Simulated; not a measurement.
Run report: C$_{3}$HCl, single-point calculation

The run: single-point calculation of C$_{3}$HCl. Method and program: RKS r2SCAN-D4/def2-TZVPP.

The geometry comes from this level: PBE0-D4/def2-TZVP.

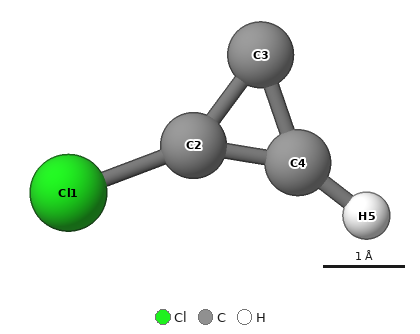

*The structure as given in the input (ball-and-stick view, seen at a tilt; atoms are numbered from 1 in the order of the input).*

The input
```yaml
crystal:
  periodic: [false, false, false]
  atoms:
    - {symbol: Cl, position_ang: [-2.157766, 0.111040, -0.058427]}
    - {symbol: C, position_ang: [-0.495226, 0.236444, -0.099938]}
    - {symbol: C, position_ang: [0.621437, 1.025032, -0.416717]}
    - {symbol: C, position_ang: [0.695579, -0.284696, 0.120925]}
    - {symbol: H, position_ang: [1.335977, -1.087819, 0.454156]}
basis:
  gaussian: {orbitals: def2-TZVPP}
hamiltonian: {xc: r2scan, dispersion: d4}
```

Launch command:
```bash
dft run in.yaml --threads 2 --pin off --events-out ev --progress --plain --max-ram 4352MiB
```

Log
```
Functional definition: r2SCAN
  name "r2SCAN"
  cite "Furness, Kaplan, Ning, Perdew & Sun, J. Phys. Chem. Lett. 11, 8208 (2020) doi:10.1021/acs.jpclett.0c02405"
  cite "Furness, Kaplan, Ning, Perdew & Sun, J. Phys. Chem. Lett. 11, 9248 (2020) doi:10.1021/acs.jpclett.0c03077"
  parent r2scan
  parameter k0 = 0.174
  parameter k1 = 0.065
  parameter a1 = 4.9479
  exchange = r2scan_x(k0 = k0, k1 = k1, a1 = a1)
  correlation = r2scan_c
893 factors; their error is unknown
mean field evaluation 1: about -15635.9948 eV, gradient 5.7e1 eV
mean field evaluation 2: about -15615.8930 eV, gradient 1.0e2 eV
mean field evaluation 4: about -15643.6238 eV, gradient 1.6e1 eV
mean field evaluation 8: about -15644.2097 eV, gradient 2.1e-2 eV
mean field evaluation 16: about -15644.1863 eV, gradient 1.1e-4 eV
mean field -15644.18631216 eV, -574.9132429616 hartree, gradient 1.9e-5 eV, S^2 0.000000; 0 other end points of the search recorded, 0 dependent functions left out
reference -15644.18632093 eV, -574.9132432840 hartree; 18, 18 occupied and 131, 131 virtual orbitals, 893 factors
Total energy: -15644.20946800 eV, -574.9140939230 hartree
```

Summary

```csv
quantity,value
outcome,converged
total energy,−15644.2095 eV
mean-field energy,−15644.1863 eV
dispersion energy,−0.0231 eV
SCF solution under orbital rotations,stable
hardware,"2 threads of Arm Neoverse V1, 95 GiB of memory available, shared host"
wall time,2.9 s (CPU time 5.4 s)
peak memory,0.16 GiB
```
